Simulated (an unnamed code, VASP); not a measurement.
# BeTe in two plane-wave programs

Aim: how closely do two programs agree when they are given the same cell, functional and k mesh? The cell comes out of the VASP series on this material, whose earlier steps may have relaxed, scaled or displaced it; both programs get it as it stands.

Program: the unnamed code. Level of theory: plane waves, with VASP 6.6.1 beside it; relaxation of cell and atoms at r2SCAN. Results are calculated unless marked as measured.

## (1) The starting structure

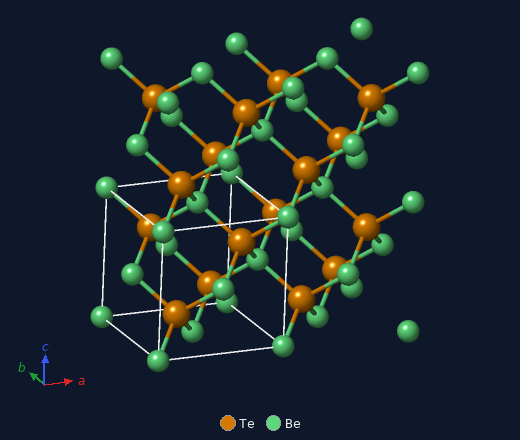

The starting structure, seen slightly off an axis (tellurium orange, beryllium green). 2×1×2 cells are drawn. This picture shows the conventional cell, with its axes. Bonds to atoms that aren't drawn are left out. Some periodic images of atoms are drawn too.

As a file:

```xyz
2
Lattice="0.0000 2.8317 2.8317 2.8317 0.0000 2.8317 2.8317 2.8317 0.0000" Properties=species:S:1:pos:R:3 pbc="T T T"
Te    4.2475    4.2475    4.2475
Be    0.0000    0.0000    0.0000
```

## (2) VASP: relaxation of cell and atoms, r2SCAN

The relaxed volume is the usual yardstick between codes: its relative difference is about their pressure difference at one cell divided by the bulk modulus.

Lines of VASP's logs that name or quote its potential files are left out.

INCAR

```
SYSTEM = BeTe
PREC = Accurate
ENCUT = 450
EDIFF = 1E-06
NELM = 100
ISMEAR = 0
SIGMA = 0.03
LREAL = .FALSE.
ALGO = Normal
METAGGA = R2SCAN
LASPH = .TRUE.
NBANDS = 10
LORBIT = 11
LWAVE = .FALSE.
LCHARG = .FALSE.
KPAR = 2
IBRION = 2
NSW = 50
ISIF = 3
EDIFFG = -0.01
```

POSCAR

```
BeTe
1.0
    0.0000000000      2.8316646375      2.8316646375
    2.8316646375      0.0000000000      2.8316646375
    2.8316646375      2.8316646375      0.0000000000
Te Be
1 1
Direct
    0.7500000000      0.7500000000      0.7500000000
    0.0000000000      0.0000000000      0.0000000000
```

KPOINTS

```
Automatic mesh
0
Gamma
6 6 6
0 0 0
```

PAW data sets: Te and Be (PBE family, release 64).

Started as:

```console
mpirun -np 2 vasp_std
```

Numbers of over 12 decimals in the logs are rounded to 6 here.

Output:

```text
[banner, memory and clock lines left out]
running    2 mpi-ranks, on    1 nodes
 distrk:  each k-point on    1 cores,    2 groups
 distr:  one band on    1 cores,    1 groups

 POSCAR found type information on POSCAR TeBe
 POSCAR found :  2 types and       2 ions
|                                                                             |
|               ----> ADVICE to this user running VASP <----                  |
|                                                                             |
|     You enforced a specific xc type in the INCAR file but a different       |
|     [... a line on the potential file left out ...]
|     I HOPE YOU KNOW WHAT YOU ARE DOING!                                     |
|                                                                             |

 LDA part: xc-table for (None), standard interpolation
 POSCAR, INCAR and KPOINTS ok, starting setup
 FFT: planning ... GRIDC
 FFT: planning ... GRID_SOFT
 FFT: planning ... GRID
 WAVECAR not read
 entering main loop
       N       E                     dE             d eps       ncg     rms          rms(c)
DAV:   1    -0.554428604867E+01   -0.55443E+01   -0.30996E+03   320   0.587E+02
DAV:   2    -0.308537615264E+02   -0.25309E+02   -0.24311E+02   426   0.905E+01
DAV:   3    -0.317737094329E+02   -0.91995E+00   -0.91893E+00   414   0.197E+01
DAV:   4    -0.317802993844E+02   -0.65900E-02   -0.65894E-02   390   0.187E+00
DAV:   5    -0.317804165783E+02   -0.11719E-03   -0.11719E-03   430   0.222E-01    0.451E+00
DAV:   6    -0.306766261360E+02    0.11038E+01   -0.17228E-01   338   0.285E+00    0.326E+00
DAV:   7    -0.306805306520E+02   -0.39045E-02   -0.14643E-01   400   0.226E+00    0.384E-01
DAV:   8    -0.306787028096E+02    0.18278E-02   -0.79002E-03   366   0.443E-01    0.397E-01
DAV:   9    -0.306793088926E+02   -0.60608E-03   -0.89653E-04   366   0.219E-01    0.147E-01
DAV:  10    -0.306793637848E+02   -0.54892E-04   -0.12470E-04   402   0.681E-02    0.346E-02
DAV:  11    -0.306793680425E+02   -0.42577E-05   -0.12547E-05   382   0.292E-02    0.196E-02
DAV:  12    -0.306793687657E+02   -0.72322E-06   -0.46768E-07   302   0.535E-03
   1 F= -.30679369E+02 E0= -.30679369E+02  d E =-.306794E+02
 curvature:   0.00 expect dE= 0.000E+00 dE for cont linesearch  0.000E+00
 trial: gam= 0.00000 g(F)=  0.185E-46 g(S)=  0.213E-05 ort = 0.000E+00 (trialstep = 0.100E+01)
 search vector abs. value=  0.213E-05
 reached required accuracy - stopping structural energy minimisation
```

Parts of OUTCAR (step 2):

```text
ion  position               nearest neighbor table
   1  0.750  0.750  0.750-   2 2.45   2 2.45   2 2.45   2 2.45
   2  0.000  0.000  0.000-   1 2.45   1 2.45   1 2.45   1 2.45

  LATTYP: Found a face centered cubic cell.
 ALAT       =     5.6633292750

 Subroutine GETGRP returns: Found 24 space group operations
 (whereof 24 operations were pure point group operations)

The static configuration has the point symmetry T_d .

 Found     16 irreducible k-points:

   k-points           NKPTS =     16   k-points in BZ     NKDIM =     16   number of bands    NBANDS=     10

   dimension x,y,z NGX =    28 NGY =   28 NGZ =   28
   dimension x,y,z NGXF=    56 NGYF=   56 NGZF=   56

   ENCUT  =  450.0 eV  33.07 Ry    5.75 a.u.   6.93  6.93  6.93*2*pi/ulx,y,z

   NELECT =       8.0000    total number of electrons

 k-points in reciprocal lattice and weights: Automatic mesh
   0.00000000  0.00000000  0.00000000       0.005
   0.16666667  0.00000000  0.00000000       0.037
   0.33333333  0.00000000  0.00000000       0.037
   0.50000000  0.00000000  0.00000000       0.019
   0.16666667  0.16666667  0.00000000       0.028
   0.33333333  0.16666667  0.00000000       0.111
   0.50000000  0.16666667  0.00000000       0.111
  -0.33333333  0.16666667  0.00000000       0.111
  -0.16666667  0.16666667  0.00000000       0.056
[...]
-0.33333333  0.33333333  0.16666667       0.111
  -0.33333333  0.50000000  0.16666667       0.056

 average (electrostatic) potential at core
       1 -93.8257       2 -35.7662

 E-fermi :   4.9563

 k-point     1 :       0.0000    0.0000    0.0000
  band No.  band energies     occupation
      1      -7.9202      2.00000
      2       4.7526      2.00000
      3       4.7526      2.00000
      4       4.7526      2.00000
      5       8.7847      0.00000
      6       8.7847      0.00000
      7       8.7847      0.00000
      8       9.1320      0.00000
      9      13.7585      0.00000
    ...

 k-point     2 :       0.1667    0.0000    0.0000
  band No.  band energies     occupation
      1      -7.6508      2.00000
      2       2.7565      2.00000
      3       4.3766      2.00000
      4       4.3766      2.00000
      5       8.6809      0.00000
      6       9.3374      0.00000
      7       9.3374      0.00000
      8      11.0628      0.00000
      9      14.3596      0.00000
    ...

 k-point     3 :       0.3333    0.0000    0.0000
  band No.  band energies     occupation
      1      -6.9773      2.00000
      2       0.2226      2.00000
      3       3.8276      2.00000
      4       3.8276      2.00000
      5       8.3767      0.00000
      6       9.8081      0.00000
      7       9.8081      0.00000
      8      13.1784      0.00000
      9      14.7900      0.00000
    ...

  Total        0.0054263      0.0054263      0.0054263      0.0000000      0.0000000      0.0000000
  in kB        0.1914521      0.1914521      0.1914521      0.0000000      0.0000000      0.0000000
  external PRESSURE =       0.1914521 kB  Pullay stress =       0.0000000 kB

  energy-cutoff  :      450.00
  volume of cell :       45.41
      direct lattice vectors                 reciprocal lattice vectors
     0.000000000  2.831664637  2.831664637    -0.176574582  0.176574582  0.176574582
     2.831664637  0.000000000  2.831664637     0.176574582 -0.176574582  0.176574582
     2.831664637  2.831664637  0.000000000     0.176574582  0.176574582 -0.176574582

 POSITION                                       TOTAL-FORCE (eV/Angst)
 -----------------------------------------------------------------------------------
      4.24750      4.24750      4.24750         0.000000      0.000000      0.000000
      0.00000      0.00000      0.00000        -0.000000     -0.000000     -0.000000
 -----------------------------------------------------------------------------------
    total drift:                               -0.000000     -0.000000     -0.000000

  FREE ENERGIE OF THE ION-ELECTRON SYSTEM (eV)
  ---------------------------------------------------
  free  energy   TOTEN  =       -30.6793687657 eV

  energy  without entropy=      -30.6793687657  energy(sigma->0) =      -30.67936877

 reached required accuracy - stopping structural energy minimisation

 total charge
# of ion       s       p       d       tot
------------------------------------------
    1        1.336   2.189   0.032   3.557
    2        0.363   0.541   0.000   0.903
--------------------------------------------------
tot          1.699   2.729   0.032   4.460

[... 3 further parts left out ...]
```

CONTCAR:

```
BeTe
   1.00000000000000
     0.0000000000000000    2.8316646374999999    2.8316646374999999
     2.8316646374999999    0.0000000000000000    2.8316646374999999
     2.8316646374999999    2.8316646374999999    0.0000000000000000
  Te              Be
     1     1
Direct
     0.7500000000000000    0.7500000000000000    0.7500000000000000
     0.0000000000000000    0.0000000000000000    0.0000000000000000
```

## (3) the unnamed code: relaxation of cell and atoms, r2SCAN

The unnamed code runs on its default PAW (the set named soft_2) files.

The same cell, functional, mesh and smearing now go to the unnamed code, which takes its cutoff from its data sets.

input.yaml

```yaml
crystal:
  lattice:
    - [0.0, 2.8316646375, 2.8316646375]
    - [2.8316646375, 0.0, 2.8316646375]
    - [2.8316646375, 2.8316646375, 0.0]
  atoms:
    - { symbol: Te, position: [0.75, 0.75, 0.75] }
    - { symbol: Be, position: [0.0, 0.0, 0.0] }
hamiltonian:
  xc: r2scan
  pseudopotentials: { kind: paw }
kpoints:
  mp_grid: { grid: [6, 6, 6] }
scf:
  occupations: { method: gaussian, width: 0.03 }
relax:
  f_tol: 0.01
  max_steps: 60
  cell: { stress_tol: 0.05 }
output:
  forces: true
  stress: true
```

Started as:

```console
dft run input.yaml --threads 4 --pin off --max-ram 9216MiB --backend cpu --events-out ev --progress --plain --runs-dir out
```

Output:

```text
Engine: dft, aarch64-unknown-linux-gnu
Pseudopotentials: kind: paw
Pseudopotential: Te, paw, valence charge 16, recommended cutoff 500 eV (meta_gga), Te.paw
Pseudopotential: Be, paw, valence charge 2, recommended cutoff 500 eV (meta_gga), Be.paw
Functional definition: r2SCAN
  parameter k0 = 0.174
  parameter k1 = 0.065
  parameter a1 = 4.9479
  exchange = r2scan_x(k0 = k0, k1 = k1, a1 = a1)
  correlation = r2scan_c
Crystal: 2 atoms, lattice volume = 45.410 Å³
Basis set: ecut = 500 eV, 1139 PW (Γ), exchange–correlation on 120×120×120 points (64 copies of the dense FFT grid, shifted against one another)
Bands: 13, of which v1, the nominal top of the filled ones, is band 9 counted from 1 (8 counted from 0)
Symmetry: 24 space group operations
Space group: F-43m (ITA 216), of the structure as read, at distance tolerance 3.6e-5 Å
k-points: 16 of 216 (time reversal used)
Non-local potential: Te, projectors of the file, l = 0: 2, l = 1: 2, l = 2: 2, l = 3: 2
Non-local potential: Be, projectors of the file, l = 0: 2, l = 1: 2, l = 2: 1
PAW form: soft (Blöchl's): semilocal exchange-correlation on the pseudo side does not see the compensation charge
PAW frozen core: Te, regenerated for the run's functional (the file was generated under x = pbe(κ = 0.804, μ = 0.219515), c = pbe(β = 0.066725))
PAW frozen core: Be, regenerated for the run's functional (the file was generated under x = pbe(κ = 0.804, μ = 0.219515), c = pbe(β = 0.066725))
PAW one-centre angular grid: Te, 590 points (default); XC on 160 Gauss nodes
PAW one-centre angular grid: Be, 302 points (default); XC on 255 of its mesh's 2635 points in the sphere
Initial density: superposition of atomic densities (neutral atoms: chi_scale 0, normalization atom), corrected by the library's trained network
Initial wavefunctions: pseudopotential atomic-orbital guess
Functional: x = r2scan, c = r2scan; τ floored in thin density (d = 2e-4 eV/Å³)
SCF iter   1: F=—  HF=-7089.051975 eV  |F-HF|=—  |Δ(HF+E_count)|=         —  Δρ=3.83e-3  dr2=1.08e-2  dr2_τ=1.62e-2  ethr=1.77e-3  ⟨swp⟩=6.4  Hψ=1323  notcnv=0
preconditioner: auto → none  [insulator: Δε(μ)=2.338 eV  Ē_g=10.917 eV  σ=0.030 eV  W_gap=1.00  n_scr=14 (ndim 8)  ℏωp=15.6 eV  f_vac=0.011  D(μ)=0.00/eV (n_scr^D=0)  ε∞_Penn≈3.0]
SCF iter   2: F=—  HF=-7089.083767 eV  |F-HF|=—  |Δ(HF+E_count)|=   3.18e-2  Δρ=1.74e-3  dr2=1.09e-3  dr2_τ=3.36e-5  ethr=6.00e-5  ⟨swp⟩=2.9  Hψ=499  notcnv=0
SCF iter   3: F=—  HF=-7089.084263 eV  |F-HF|=—  |Δ(HF+E_count)|=   4.96e-4  Δρ=5.94e-4  dr2=1.04e-4  dr2_τ=3.11e-6  ethr=6.08e-6  ⟨swp⟩=2.7  Hψ=409  notcnv=0
SCF iter   4: F=—  HF=-7089.084317 eV  |F-HF|=—  |Δ(HF+E_count)|=   5.33e-5  Δρ=1.42e-4  dr2=4.81e-6  dr2_τ=1.17e-7  ethr=5.76e-7  ⟨swp⟩=2.0  Hψ=272  notcnv=0
SCF iter   5: F=—  HF=-7089.084319 eV  |F-HF|=—  |Δ(HF+E_count)|=   2.43e-6  Δρ=2.25e-5  dr2=1.31e-7  dr2_τ=2.84e-9  ethr=2.67e-8  ⟨swp⟩=2.0  Hψ=259  notcnv=0
SCF iter   6: F=-7089.084319 eV  HF=-7089.084319 eV  |F-HF|=3.98e-9  |Δ(HF+E_count)|=   2.76e-7  Δρ=2.91e-6  dr2=3.23e-9  dr2_τ=4.34e-11  ethr=5.56e-10  ⟨swp⟩=4.9  Hψ=670  notcnv=0
SCF 1 converged in 6 iterations: F = -7089.084319 eV  dr2 = 3.23e-9
  greatest PAW one-centre occupation: 0.997 electrons in one spin orbital (limit 2), on the Te atom at site 0 (counted from 0), in its partial waves of l = 2
relax step   1: F+E_penalty+E_count = -7089.08431948 eV  Δ(F+E_penalty+E_count) = +0.000e0 eV  max|allowed force component| = 1.301e-16 eV/Å  Δτ_max = 0.0000 Å  P = -0.155 GPa  Ω = 45.410 Å³  (6 SCF iters, dr2 threshold 1.00e-7 eV, accepted)
[...]
relax step   2: F+E_penalty+E_count = -7089.08437965 eV  Δ(F+E_penalty+E_count) = -6.017e-5 eV  max|allowed force component| = 6.332e-17 eV/Å  Δτ_max = 0.0000 Å  P = +0.071 GPa  Ω = 45.237 Å³  energy of the carried Pulay correction = +1.451e-5 eV  (4 SCF iters, dr2 threshold 5.99e-8 eV, accepted)
[...]
relax step   3: F+E_penalty+E_count = -7089.08438706 eV  Δ(F+E_penalty+E_count) = -7.412e-6 eV  max|allowed force component| = 4.655e-17 eV/Å  Δτ_max = 0.0000 Å  P = -0.001 GPa  Ω = 45.292 Å³  energy of the carried Pulay correction = +9.935e-6 eV  (4 SCF iters, dr2 threshold 1.27e-8 eV, accepted)
[...]
relax step   4: F+E_penalty+E_count = -7089.08437963 eV  Δ(F+E_penalty+E_count) = +7.431e-6 eV  max|allowed force component| = 3.585e-17 eV/Å  Δτ_max = 0.0000 Å  P = -0.001 GPa  Ω = 45.292 Å³  stress off target by 6.57e-4 GPa  SCF on the basis re-selected at this cell (its energy is not comparable with the rows above)  (4 SCF iters)
basis re-selected at this cell: Δ(F+E_penalty+E_count) = +7.431e-6 eV, ΔP = -0.000 GPa vs the last step (what re-selecting the basis moved, of the pressure what is left beyond the Pulay correction that the steps carried, after the strain that the cell walked since its last selection, with what the two solves' SCF thresholds leave and, on support functions, any second-order correction that the steps lacked; it is no m [...]
SCF converged after 4 iterations
Free energy (F): -7089.084380 eV
Harris-Foulkes:  -7089.084380 eV  (|F-HF|=4.55e-12)
Internal energy: -7089.084380 eV  (E = F + TS)
E sigma→0 (E₀):  -7089.084380 eV
Fermi energy:    8.248367 eV
--- Per-component energies (eV) ---
  E_band       = -282.943038
  E_kinetic    = 199.225577
  E_local      = -1381.516513  (includes V_loc(G=0)·N_el)
  E_nonlocal   = -305.561999
  E_hartree    = 862.264589
  E_xc         = -133.473606
  E_vxc        = -132.908441  (∫ρ·V_xc dr)
  E_paw        = -4748.190337  (= ΣΔE_a)
  E_vpaw       = -394.269053  (= ΣTr[D̂ρ^β])
  E_aug_tail   = -0.000035  (compensation charges beyond the density's cutoff)
  E_vtau       = 7.558281  (kinetic-family band-sum trace: ∫τ·v_τ [+ j·A + Jᵃ·Aᵃ] dr)
  E_ewald      = -1582.104885
  E_core_change = 0.272828  (= ΣΔE_core)
  E_smearing   = -0.000000  (= −TS)
  E_closure    = 0.000000  (closes the sum)
  Σ components = -7089.084380   (vs F -7089.084380, Δ=0.00e0)
--- Forces (eV/Å), atoms counted from 1 ---
  atom   1  Te     0.00000000     0.00000000     0.00000000
  atom   2  Be    -0.00000000     0.00000000     0.00000000
  max |Σ_I F_I| component: 1.04e-16 eV/Å
--- Stress (GPa, compression-positive) ---
       -0.000657      -0.000000      -0.000000
       -0.000000      -0.000657       0.000000
       -0.000000       0.000000      -0.000657
  P = ⅓ Tr σ = -0.0007 GPa (-0.007 kbar)
--- Relaxed structure (3 steps of the walk, 3 accepted, 1 SCFs on fresh bases) ---
  F+E_penalty+E_count = -7089.08437963 eV   max|allowed force component| = 3.585e-17 eV/Å   (the final SCF, on the basis selected at the relaxed cell)
  cell:  # Å, volume = 45.2918 Å³
    - [0, 2.829197, 2.829197]
    - [2.829197, 0, 2.829197]
    - [2.829197, 2.829197, 0]
  atoms:
    - { symbol: Te, position: [0.750000, 0.750000, 0.750000] }
    - { symbol: Be, position: [0, 0, 0] }
```

Wall time 3.4 s (4 threads of Arm Neoverse V1, shared host); peak memory 0.43 GiB.

## (4) Differences

Known differences besides the PAW data sets themselves: VASP keeps PBE cores, the unnamed code makes them for the functional; both relaxations stop at a tolerance, which leaves soft axes loose, and VASP keeps its plane-wave basis; the data sets hold 18 valence electrons in the unnamed code (default PAW (the set named soft_2) files) and 8 in VASP; the cutoff is 500 eV in the unnamed code and 450 eV in VASP; the unnamed code adds a Pulay correction to the stress that steers its cell, VASP none. Total energies have different zeros and are not compared.

Both answers:

```
                                         quantity  unnamed  VASP  difference
                                      volume (Å³)   45.29  45.41     -0.26 %
edge a after relaxation, in the typed setting (Å)   4.001  4.005     -0.09 %
```

The walks stopped with 0.00 GPa left in the unnamed code and 0.02 GPa in VASP; each walk ends within a tolerance, so the volume difference is uncertain by about these residues over the bulk modulus, most in soft cells.

## (5) Results

```yaml
difference_in_volume_relaxation_of_cell_and_atoms_r2scan: -0.26 %
```

**Reading.** The difference in volume is -0.26 % (relaxation of cell and atoms, r2SCAN), within the 1.2 % picked in this series as the mark of a large difference, as far as the stopping tolerances let one tell. How closely two codes agree says nothing of how well the functional describes the real material.

[Lines on the potential files, build, host, timing and source positions are cut from VASP's logs without a mark.]

[Logs are printed without paths, hosts, clocks, repeated set-up lines and the standing remarks that a program may print on its own settings, such as how far it seeks lower states.]

[Hosts, paths, dates, database ids (printed as entryN), source tags and the programs' standing remarks are cut or masked in the printed files.]
